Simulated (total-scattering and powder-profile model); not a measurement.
# BAs: G(r) from the crystal structure

BAs, cubic, space group F4̄3m (No. 216), with a = 4.777 Å. The reduced pair distribution function G(r) below was computed from this structure for X-rays, with data up to Q = 18 Å⁻¹.

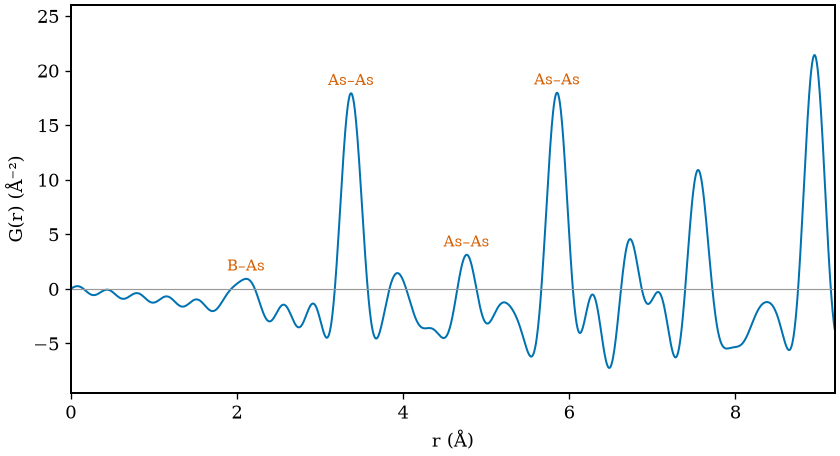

The first peak, at 2.11 Å, comes from B–As pairs: in the structure B has four As neighbours at 2.07 Å. Next come As–As pairs at 3.38 Å and B–B pairs at 3.38 Å. Below the first distance there are no pairs, so G(r) falls along −4πρ₀r, here with ρ₀ = 0.073 atoms/Å³; the ripples on that line and between the peaks come from the cut at Q = 18 Å⁻¹. With X-rays a pair counts by the product of its electrons: As–As weighs 44 times as much as B–B.
